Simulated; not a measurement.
# RbCl: which phonons feel the volume

RbCl in the cubic space group Pm3̄m, a = 3.785 Å. Phonons computed with LDA by linear response on a 4 × 4 × 4 mesh of wavevectors (a plane-wave cutoff of 420 eV and 8 × 8 × 8 k-points).

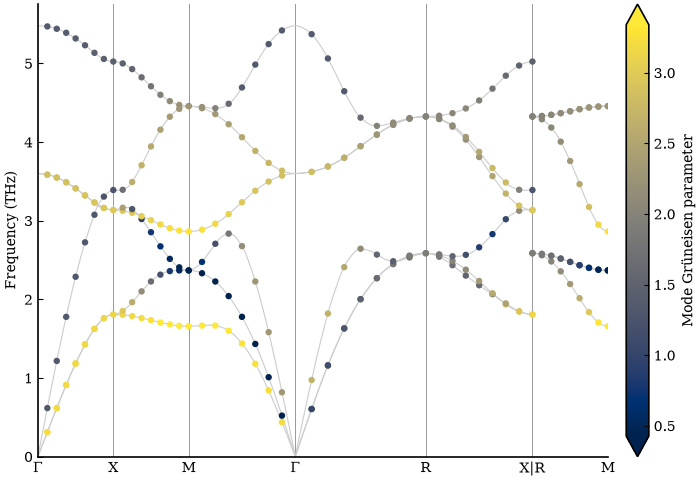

The Grüneisen parameter of a mode, −d ln ω / d ln V, tells how its frequency responds to a change of volume; here it comes from phonons at 98.5 and 101.5 % of the volume. Apart from Γ itself it runs on this path from 0.24 (between Γ and M, about 13 % of the way from Γ, 0.52 THz) to 3.44 (at M, 1.66 THz). All the modes shown soften when the crystal expands.

This is not the usual form of RbCl, which has the space group Fm3̄m.

Run time: 2 min on 2 threads of AMD EPYC 9R45 (Zen 5), shared host (DFPT phonons, LDA, RbCl, 2 atoms, k-mesh 8×8×8, cutoff 420 eV, q-mesh 4×4×4).
